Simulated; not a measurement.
# How AlP expands on heating

AlP in the cubic space group F4̄3m, a = 5.544 Å. Computed with RPBE phonons from the program in the quasi-harmonic approximation.

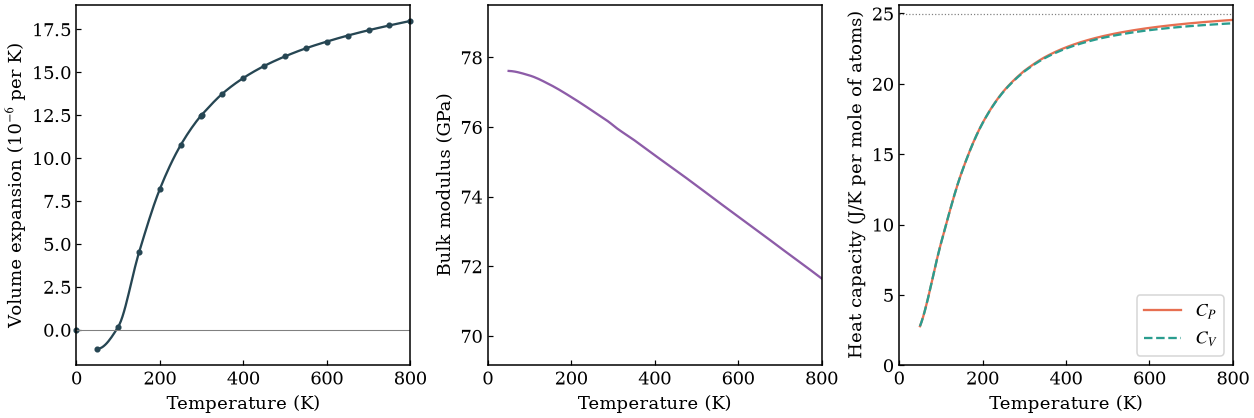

At 300 K the volume grows by 12.5 × 10⁻⁶ per kelvin, which is 4.2 × 10⁻⁶ for a length. Below about 90 K the coefficient is negative: there the crystal contracts as it warms. The bulk modulus falls from 78 GPa near 0 K to 72 GPa at 800 K. At 800 K the heat capacity at constant pressure exceeds that at constant volume by 0.2 J/K per mole of atoms. These are quasi-harmonic values: phonons at several volumes, no other anharmonic effects.

Cost of the run (DFPT phonons and thermal expansion, RPBE, AlP, 2 atoms, k-mesh 8×8×8, cutoff 487.2 eV, q-mesh 4×4×4): 7.5 min of wall time on 2 threads of Arm Neoverse V1, shared host.
